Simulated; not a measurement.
**Nudged elastic band of Ti$_{8}$Ru$_{8}$Au (part 2 of 2)**

Continued. System: Ti$_{8}$Ru$_{8}$Au (slab, 17 atoms in the cell). Method: DFT PBE, scalar-relativistic, plane waves, PAW, no spin polarisation; cutoff 420 eV, 3×3×1 k-mesh, Fermi–Dirac smearing of 0.1 eV. The structure derives from an entry of the Crystallography Open Database. The input holds or restrains some coordinates. It belongs to a series of runs on one base structure; here: band between the two ends.

Geometry of the input (Å; fractional positions):
```
6.1400  0.0000  0.0000
0.0000  6.1400  0.0000
0.0000  0.0000  16.6050
Ti 0.2493  0.2493  0.1343
Ru 0.0000  0.0000  0.0602
Ti 0.2535  0.2535  0.3222
Ru -0.0004  -0.0004  0.2414
Ti 0.2493  0.7502  0.1343
Ru 0.0000  0.5000  0.0602
Ti 0.2539  0.7450  0.3223
Ru -0.0004  0.4996  0.2396
Ti 0.7503  0.2492  0.1343
Ru 0.5000  0.0000  0.0602
Ti 0.7450  0.2538  0.3223
Ru 0.4997  -0.0004  0.2396
Ti 0.7502  0.7502  0.1343
Ru 0.5000  0.5000  0.0602
Ti 0.7452  0.7451  0.3223
Ru 0.4997  0.4997  0.2357
Au 0.4985  0.4982  0.4337
```

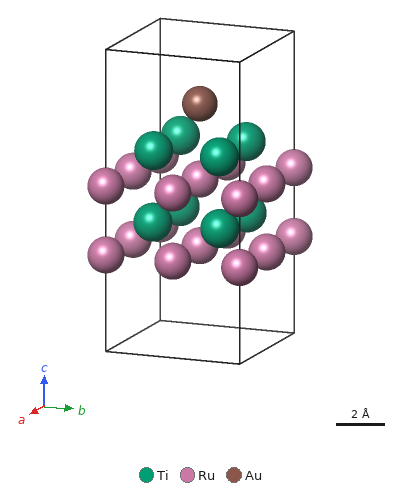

The structure as given in the input (spheres-only view of the cell of the calculation, with the vacuum cut short, seen slightly off an axis). An atom can appear more than once, as a periodic image.

Output, continued
```
  k-point 1: bands = ["-99.9542", "-67.3563", "-67.3451", "-67.3400", "-67.3290", "-66.5804", "-66.5690", "-66.5658", "-66.5545", "-52.0201", "-52.0098", "-51.9746", "-51.9572", "-51.5189", "-51.4399", "-51.4364", "-51.4309", "-51.4193", "-51.4066", "-51.2230", "-37.4762", "-37.4471", "-37.4284", "-37.4186", "-37.3540", "-37.3479", "-37.3420", "-37.3354", "-37.3352", "-37.3264", "-37.3226", "-37.2867", "-36.6925", "-36.6876", "-36.6818", "-36.6783", "-36.6687", "-36.6586", "-36.6488", "-36.6423", "-36.5769", "-36.5610", "-36.5395", "-36.5244", "-28.4103", "-28.3992", "-28.3145", "-28.3017", "-28.2951", "-28.2764", "-28.2707", "-28.2534", "-28.1655", "-28.1530", "-28.1063", "-28.1008", "-27.7949", "-27.7795", "-27.7512", "-27.7371", "-27.7347", "-27.7154", "-27.7104", "-27.7053", "-27.6431", "-27.6336", "-27.5899", "-27.5884", "-0.4734", "0.5074", "0.7446", "0.9628", "1.0558", "1.2209", "1.2674", "1.2836", "1.3004", "1.3448", "1.4624", "1.5436", "1.5603", "1.6384", "1.6751", "1.7386", "1.7441", "1.8849", "1.9491", "2.1772", "2.2811", "2.3461", "2.3715", "2.4262", "2.5795", "2.5941", "2.6898", "2.7172", "2.8742", "2.9054", "3.0600", "3.0730", "3.2127", "3.2954", "3.4136", "3.4835", "3.5529", "3.6413", "3.7766", "3.9151", "4.0254", "4.0361", "4.1274", "4.2573", "4.3449", "4.3626", "4.5643", "4.5821", "4.6331", "4.6550", "4.6678", "4.7156", "5.3061", "5.6168", "5.6770", "5.8274", "5.8674", "5.8735", "5.9191", "5.9873", "6.1043", "6.1491", "6.2822", "6.3417", "6.3769", "6.4445", "6.5248", "6.6882", "6.6956", "6.7055", "6.7791", "6.9046", "6.9214", "6.9693", "7.0040", "7.0904", "7.1661", "7.1975"]
  k-point 2: bands = ["-99.9542", "-67.3548", "-67.3491", "-67.3359", "-67.3304", "-66.5791", "-66.5733", "-66.5614", "-66.5559", "-52.0236", "-52.0027", "-51.9813", "-51.9540", "-51.5190", "-51.4403", "-51.4364", "-51.4298", "-51.4203", "-51.4064", "-51.2230", "-37.4628", "-37.4592", "-37.4391", "-37.4097", "-37.3638", "-37.3476", "-37.3453", "-37.3347", "-37.3302", "-37.3127", "-37.3122", "-37.3030", "-36.6867", "-36.6854", "-36.6851", "-36.6828", "-36.6653", "-36.6613", "-36.6505", "-36.6411", "-36.5803", "-36.5612", "-36.5358", "-36.5249", "-28.4152", "-28.3946", "-28.3289", "-28.3045", "-28.2858", "-28.2719", "-28.2712", "-28.2509", "-28.1578", "-28.1436", "-28.1132", "-28.1092", "-27.7957", "-27.7791", "-27.7504", "-27.7369", "-27.7352", "-27.7152", "-27.7109", "-27.7050", "-27.6419", "-27.6343", "-27.5924", "-27.5864", "-0.4751", "0.5131", "0.6930", "0.9397", "1.0454", "1.2008", "1.2536", "1.2794", "1.3008", "1.3364", "1.4592", "1.5062", "1.5932", "1.6360", "1.7294", "1.7419", "1.8469", "1.9224", "1.9407", "2.1711", "2.2275", "2.2978", "2.3768", "2.4858", "2.5797", "2.5948", "2.6841", "2.7200", "2.9059", "2.9357", "3.0425", "3.0717", "3.2434", "3.2964", "3.4128", "3.4833", "3.5513", "3.6431", "3.8001", "3.9210", "3.9670", "4.0447", "4.1332", "4.2558", "4.3485", "4.3630", "4.5004", "4.6201", "4.6462", "4.6601", "4.6743", "4.6761", "5.2716", "5.5170", "5.7395", "5.8165", "5.8473", "5.8520", "5.9125", "6.0895", "6.0933", "6.1354", "6.2572", "6.3381", "6.4026", "6.4574", "6.6242", "6.6469", "6.6873", "6.7205", "6.8200", "6.9085", "6.9333", "6.9704", "6.9778", "7.0633", "7.1459", "7.2155"]
  k-point 4: bands = ["-99.9542", "-67.3535", "-67.3479", "-67.3372", "-67.3317", "-66.5776", "-66.5718", "-66.5630", "-66.5574", "-52.0184", "-52.0080", "-51.9764", "-51.9589", "-51.5189", "-51.4364", "-51.4353", "-51.4253", "-51.4239", "-51.4122", "-51.2230", "-37.4385", "-37.4260", "-37.4211", "-37.4099", "-37.3621", "-37.3498", "-37.3460", "-37.3443", "-37.3416", "-37.3366", "-37.3311", "-37.3145", "-36.6847", "-36.6802", "-36.6654", "-36.6607", "-36.6545", "-36.6487", "-36.6477", "-36.6397", "-36.5799", "-36.5711", "-36.5650", "-36.5639", "-28.4092", "-28.3991", "-28.2939", "-28.2763", "-28.2704", "-28.2664", "-28.2584", "-28.2551", "-28.1638", "-28.1559", "-28.1537", "-28.1465", "-27.7463", "-27.7443", "-27.7423", "-27.7296", "-27.7269", "-27.7165", "-27.7160", "-27.7084", "-27.6470", "-27.6377", "-27.6367", "-27.6338", "-0.0044", "0.7530", "0.8640", "1.0060", "1.0774", "1.2427", "1.3973", "1.4536", "1.4894", "1.6016", "1.6626", "1.6903", "1.6975", "1.7848", "1.9275", "1.9547", "2.0464", "2.1049", "2.1783", "2.2050", "2.2135", "2.2936", "2.3164", "2.4092", "2.4203", "2.6523", "2.6882", "2.7064", "2.7968", "2.8803", "2.8891", "3.1450", "3.1561", "3.1632", "3.1709", "3.2203", "3.3139", "3.3617", "3.4878", "3.6193", "3.9390", "3.9401", "4.0144", "4.0359", "4.0986", "4.1879", "4.2045", "4.3085", "4.3684", "4.4244", "4.5034", "4.5083", "4.5803", "4.6287", "5.4596", "5.5037", "5.6694", "5.8753", "5.9838", "6.1011", "6.1230", "6.2748", "6.2832", "6.3401", "6.3705", "6.4764", "6.5855", "6.6270", "6.6737", "6.7194", "6.7314", "6.7445", "6.7546", "6.7996", "6.9733", "6.9896", "7.0534", "7.1394"]
this run last wrote the band of iteration 5 to [file]
--- NEB band (6 images, 5 band iterations, 264 SCF iterations) ---
  forward barrier  = 0.366654 eV
  backward barrier = 0.366654 eV
  lagrangian_above_aufbau_ev (what the smearing adds, to first order; not taken off the barriers): saddle image -0.172264 eV, end points -0.177543 and -0.177543 eV
  climbing image's point = of an order that was not read
  energies are F+E_penalty+E_count in eV, relative to image 0
  image     s (Å)  Δ vs image 0  max|band force component| (eV/Å)
      0    0.0000      0.000000                                 —
      1    0.5342      0.118132                          3.464e-2
      2    1.0682      0.303022                          2.794e-2
  *   3    1.6022      0.366654                          4.213e-2
      4    2.3982      0.227515                          4.319e-2
      5    3.1941     -0.000000                                 —
  climbing-image geometry (image 3):
  cell:  # Å, volume = 626.0019 Å³
    - [6.14, 0.0, 0.0]
    - [0.0, 6.14, 0.0]
    - [0.0, 0.0, 16.605]
  atoms:
    - { symbol: Ti, position: [0.2499822975138723, 0.2497122680900438, 0.13399252751700272] }
    - { symbol: Ru, position: [0.0, 0.0, 0.06022280000000001] }
    - { symbol: Ti, position: [0.2501787657331106, 0.2495358098530912, 0.3197366523522556] }
    - { symbol: Ru, position: [0.0010429180651619972, -0.00010219192379155391, 0.24019766954582303] }
    - { symbol: Ti, position: [0.2499694913956083, 0.750031787988464, 0.13398353261793436] }
    - { symbol: Ru, position: [0.0, 0.5, 0.06022280000000001] }
    - { symbol: Ti, position: [0.2503223013404187, 0.7502122744922125, 0.31970357304955804] }
    - { symbol: Ru, position: [0.0010841360484712377, 0.49990952853332793, 0.2382469743845219] }
    - { symbol: Ti, position: [0.7499623935131499, 0.24953695898396097, 0.13432481801657023] }
    - { symbol: Ru, position: [0.5, 0.0, 0.06022280000000001] }
    - { symbol: Ti, position: [0.7501920199695062, 0.25699447382577584, 0.3238507689492292] }
    - { symbol: Ru, position: [0.4991050611449489, -0.00010833616532059212, 0.24016274918582992] }
    - { symbol: Ti, position: [0.749945671351191, 0.7502064400927319, 0.13432495356818314] }
    - { symbol: Ru, position: [0.5, 0.5, 0.06022280000000001] }
    - { symbol: Ti, position: [0.7502948234769189, 0.7426021117945142, 0.32385714945208355] }
    - { symbol: Ru, position: [0.4990633912748822, 0.4999129682652177, 0.23819381416810603] }
    - { symbol: Au, position: [0.7487579869845477, 0.49947486760052096, 0.4539093339419465] }
```

The last band as extended XYZ (Å, eV, eV/Å)
```
17
Lattice="6.1400 0.0000 0.0000 0.0000 6.1400 0.0000 0.0000 0.0000 16.6050" Properties=species:S:1:pos:R:3:forces:R:3 image=0 energy=-80176.37322
Ti    1.5308    1.5305    2.2294   -0.0004   0.0000  -0.0027
Ru    0.0000    0.0000    1.0000   -0.0041  -0.0049   0.0793
Ti    1.5568    1.5567    5.3506    0.0044   0.0039  -0.0011
Ru   -0.0023   -0.0026    4.0088   -0.0015  -0.0021  -0.0003
Ti    1.5306    4.6063    2.2295   -0.0001   0.0022  -0.0019
Ru    0.0000    3.0700    1.0000   -0.0038  -0.0040   0.0412
Ti    1.5587    4.5742    5.3517    0.0022   0.0002  -0.0048
Ru   -0.0023    3.0678    3.9788   -0.0001  -0.0007  -0.0020
Ti    4.6066    1.5303    2.2295    0.0016   0.0006  -0.0023
Ru    3.0700    0.0000    1.0000   -0.0034  -0.0044   0.0412
Ti    4.5743    1.5581    5.3512    0.0012   0.0020  -0.0029
Ru    3.0680   -0.0026    3.9788   -0.0006  -0.0006  -0.0020
Ti    4.6063    4.6060    2.2295    0.0029   0.0034  -0.0023
Ru    3.0700    3.0700    1.0000   -0.0037  -0.0044  -0.1413
Ti    4.5758    4.5751    5.3522   -0.0013  -0.0010  -0.0047
Ru    3.0682    3.0679    3.9134   -0.0005   0.0005  -0.0071
Au    3.0608    3.0589    7.2018    0.0073   0.0093   0.0137
17
Lattice="6.1400 0.0000 0.0000 0.0000 6.1400 0.0000 0.0000 0.0000 16.6050" Properties=species:S:1:pos:R:3:forces:R:3 image=1 energy=-80176.25509
Ti    1.5419    1.5320    2.2302    0.0275  -0.0013  -0.0002
Ru    0.0000    0.0000    1.0000    0.0259  -0.0020   0.0847
Ti    1.6066    1.5559    5.3506    0.0582   0.0237   0.0422
Ru    0.0412   -0.0009    4.0073   -0.0241  -0.0006   0.0031
Ti    1.5418    4.6062    2.2301    0.0278   0.0051  -0.0001
Ru    0.0000    3.0700    1.0000    0.0187  -0.0023   0.0460
Ti    1.6071    4.5814    5.3502    0.0571  -0.0211   0.0441
Ru    0.0319    3.0692    3.9776   -0.0088  -0.0015   0.0070
Ti    4.6166    1.5310    2.2304    0.0322   0.0006   0.0023
Ru    3.0700    0.0000    1.0000    0.0345  -0.0019   0.0611
Ti    4.6302    1.5634    5.3562    0.0314  -0.0118  -0.0178
Ru    3.0977   -0.0008    3.9835   -0.0101  -0.0009  -0.0092
Ti    4.6165    4.6071    2.2304    0.0326   0.0036   0.0021
Ru    3.0700    3.0700    1.0000    0.0505  -0.0022  -0.1032
Ti    4.6308    4.5739    5.3564    0.0286   0.0119  -0.0158
Ru    3.0880    3.0693    3.9266   -0.0184  -0.0019  -0.0291
Au    3.5670    3.0671    7.3158   -0.3636   0.0024  -0.1171
17
Lattice="6.1400 0.0000 0.0000 0.0000 6.1400 0.0000 0.0000 0.0000 16.6050" Properties=species:S:1:pos:R:3:forces:R:3 image=2 energy=-80176.07020
Ti    1.5379    1.5326    2.2273    0.0181  -0.0014  -0.0046
Ru    0.0000    0.0000    1.0000   -0.0057  -0.0021   0.0572
Ti    1.5712    1.5403    5.3250    0.0432   0.0058   0.0296
Ru    0.0269   -0.0008    3.9962   -0.0145  -0.0011  -0.0035
Ti    1.5378    4.6055    2.2272    0.0184   0.0060  -0.0046
Ru    0.0000    3.0700    1.0000   -0.0136  -0.0023  -0.0035
Ti    1.5719    4.5975    5.3245    0.0415  -0.0032   0.0317
Ru    0.0205    3.0693    3.9668   -0.0216  -0.0018   0.0089
Ti    4.6103    1.5318    2.2293    0.0208   0.0021   0.0137
Ru    3.0700    0.0000    1.0000    0.0345  -0.0020   0.0464
Ti    4.6174    1.5715    5.3680    0.0275  -0.0070  -0.0285
Ru    3.0832   -0.0008    3.9841   -0.0058  -0.0010  -0.0092
Ti    4.6102    4.6063    2.2294    0.0212   0.0027   0.0132
Ru    3.0700    3.0700    1.0000    0.0497  -0.0023  -0.0854
Ti    4.6181    4.5655    5.3681    0.0246   0.0061  -0.0240
Ru    3.0749    3.0694    3.9414   -0.0025  -0.0021  -0.0208
Au    4.0730    3.0665    7.4669   -0.2358   0.0037  -0.0166
17
Lattice="6.1400 0.0000 0.0000 0.0000 6.1400 0.0000 0.0000 0.0000 16.6050" Properties=species:S:1:pos:R:3:forces:R:3 image=3 energy=-80176.00657
Ti    1.5349    1.5332    2.2249    0.0004  -0.0052  -0.0030
Ru    0.0000    0.0000    1.0000   -0.0345  -0.0016   0.0459
Ti    1.5361    1.5321    5.3092    0.0013   0.0059   0.0395
Ru    0.0064   -0.0006    3.9885   -0.0105  -0.0006  -0.0164
Ti    1.5348    4.6052    2.2248    0.0006   0.0090  -0.0027
Ru    0.0000    3.0700    1.0000   -0.0450  -0.0021  -0.0444
Ti    1.5370    4.6063    5.3087   -0.0005  -0.0043   0.0421
Ru    0.0067    3.0694    3.9561   -0.0142  -0.0015  -0.0168
Ti    4.6048    1.5322    2.2305    0.0034   0.0040   0.0090
Ru    3.0700    0.0000    1.0000    0.0340  -0.0015   0.0434
Ti    4.6062    1.5779    5.3775   -0.0040  -0.0221  -0.0348
Ru    3.0645   -0.0007    3.9879    0.0136  -0.0001  -0.0117
Ti    4.6047    4.6063    2.2305    0.0038   0.0001   0.0089
Ru    3.0700    3.0700    1.0000    0.0447  -0.0021  -0.0483
Ti    4.6068    4.5596    5.3776   -0.0047   0.0204  -0.0299
Ru    3.0642    3.0695    3.9552    0.0150  -0.0020  -0.0099
Au    4.5974    3.0668    7.5372   -0.0035   0.0036   0.0291
17
Lattice="6.1400 0.0000 0.0000 0.0000 6.1400 0.0000 0.0000 0.0000 16.6050" Properties=species:S:1:pos:R:3:forces:R:3 image=4 energy=-80176.14571
Ti    1.5268    1.5323    2.2295   -0.0204  -0.0022  -0.0028
Ru    0.0000    0.0000    1.0000   -0.0383  -0.0018   0.0553
Ti    1.4665    1.5520    5.3447   -0.0397  -0.0077   0.0000
Ru   -0.0261   -0.0006    3.9834    0.0285  -0.0012  -0.0028
Ti    1.5266    4.6059    2.2294   -0.0202   0.0066  -0.0027
Ru    0.0000    3.0700    1.0000   -0.0572  -0.0022  -0.0952
Ti    1.4684    4.5866    5.3441   -0.0408   0.0101   0.0013
Ru   -0.0147    3.0695    3.9329    0.0149  -0.0019  -0.0112
Ti    4.5930    1.5313    2.2296   -0.0236   0.0031   0.0004
Ru    3.0700    0.0000    1.0000   -0.0248  -0.0018   0.0712
Ti    4.5734    1.5648    5.3552   -0.0243   0.0073   0.0093
Ru    3.0312   -0.0008    4.0018   -0.0338  -0.0009   0.0047
Ti    4.5928    4.6070    2.2297   -0.0234   0.0012   0.0002
Ru    3.0700    3.0700    1.0000   -0.0151  -0.0023   0.0240
Ti    4.5747    4.5718    5.3554   -0.0240  -0.0064   0.0107
Ru    3.0373    3.0693    3.9719   -0.0044  -0.0017   0.0112
Au    5.3668    3.0664    7.3939    0.3467   0.0016  -0.0739
17
Lattice="6.1400 0.0000 0.0000 0.0000 6.1400 0.0000 0.0000 0.0000 16.6050" Properties=species:S:1:pos:R:3:forces:R:3 image=5 energy=-80176.37322
Ti    1.5366    1.5303    2.2295    0.0016   0.0006  -0.0023
Ru    0.0000    0.0000    1.0000   -0.0034  -0.0044   0.0412
Ti    1.5043    1.5581    5.3512    0.0012   0.0020  -0.0029
Ru   -0.0020   -0.0026    3.9788   -0.0006  -0.0006  -0.0020
Ti    1.5363    4.6060    2.2295    0.0029   0.0034  -0.0023
Ru    0.0000    3.0700    1.0000   -0.0037  -0.0044  -0.1412
Ti    1.5058    4.5751    5.3522   -0.0013  -0.0010  -0.0047
Ru   -0.0018    3.0679    3.9134   -0.0005   0.0005  -0.0071
Ti    4.6008    1.5305    2.2294   -0.0004   0.0000  -0.0027
Ru    3.0700    0.0000    1.0000   -0.0041  -0.0049   0.0793
Ti    4.6268    1.5567    5.3506    0.0044   0.0039  -0.0011
Ru    3.0677   -0.0026    4.0088   -0.0015  -0.0021  -0.0003
Ti    4.6006    4.6063    2.2295   -0.0001   0.0022  -0.0019
Ru    3.0700    3.0700    1.0000   -0.0037  -0.0040   0.0412
Ti    4.6287    4.5742    5.3517    0.0022   0.0002  -0.0048
Ru    3.0677    3.0678    3.9788   -0.0001  -0.0007  -0.0020
Au    6.1308    3.0589    7.2018    0.0073   0.0093   0.0137
```

Key numbers

- outcome: converged under the restraints of the input
- highest image above the start: 0.367 eV
- highest image above the end: 0.367 eV
- electrons treated: 243
- wall time: 6.5 min (CPU time 25 min)
- peak memory: 3.2 GiB

Spin–orbit coupling is left out, which matters for Au. Whether the highest image is a saddle point, and of what order, was not checked.

Hardware used: 4 threads of Intel Xeon Platinum 8259CL (Skylake/Cascade Lake). The host was shared with other jobs. The program was a development build.
